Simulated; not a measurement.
# Energy along a hop: V_S in Sr₂SiS₄

An S vacancy in Sr₂SiS₄ (P2₁/m), in a supercell of 112 atoms with charge +2. A path for an S atom between two relaxed sites was found by the nudged elastic band method with three images, the highest of which climbs to the saddle (PBEsol). Points are images; the line only guides the eye.

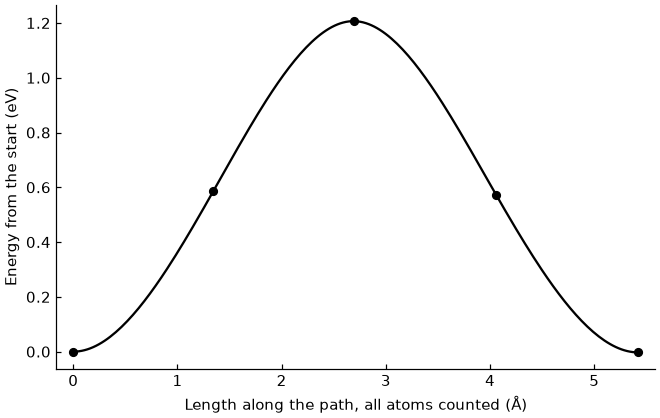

The barrier is 1.21 eV, the same both ways to within 0.01 eV. At the highest image the moving S atom is 2.02 Å from its nearest neighbour, a Si atom, against 2.10 Å at the start. With an assumed attempt frequency of 10¹³ per second, that means about 0.0063 hops per second at 400 K. Charged cells stand in a uniform background.

Values given without a source come from calculations.

Cost of the run (nudged elastic band, PBEsol, Sr32Si16S63, 111 atoms, charge +2, k-mesh 1×1×1, cutoff 420 eV): 17 min of wall time on 8 threads of Arm Neoverse V2, shared host.
